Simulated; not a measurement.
# MgO₂: states at the band edges and the Seebeck coefficient

MgO₂, trigonal, space group R3̄m (No. 166), with a = 3.168 Å and c = 10.372 Å. The bands were computed in the unnamed code with PBEsol on 15 × 15 × 15 k-points. The Boltzmann equation is solved for rigid bands with a constant relaxation time τ. The cell was relaxed with the same functional.

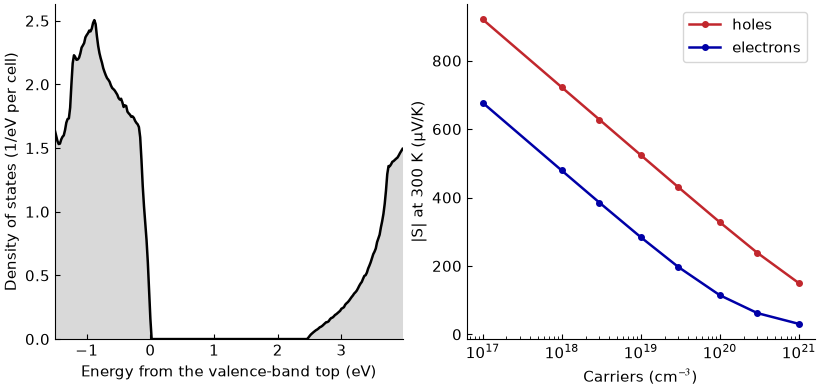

The computed gap is 2.48 eV; gaps from PBEsol are as a rule too small. Within 0.3 eV of the edges of the gap the cell has 0.38 states below and 0.023 above, both spins counted. Where an edge holds more states, the same number of carriers leaves the Fermi level further out of the band, so |S| is larger for holes: 328 against 114 µV/K for electrons at 10²⁰ cm⁻³. Whether MgO₂ takes this structure at room conditions isn't tested here.

Measured cost of this study's runs, whether or not they are used above (unnamed code, PBEsol, MgO2, 3 atoms, cutoff 420 eV), all on 2 threads of Arm Neoverse V1, shared host:

| run | k-mesh | dense mesh | runs | wall time |
| --- | --- | --- | --- | --- |
| SCF | 6×6×6 | – | 1 | 0.95 s |
| cell relaxation | 12×12×12 | – | 2 | 8.3 to 23 s each |
| SCF, dense-mesh levels and bands, from a saved state | 12×12×12 | 15×15×15 | 1 | 6.1 s |
| SCF and states at listed k-points, from a saved state | 12×12×12 | – | 3 | 2.9 to 3.5 s each |
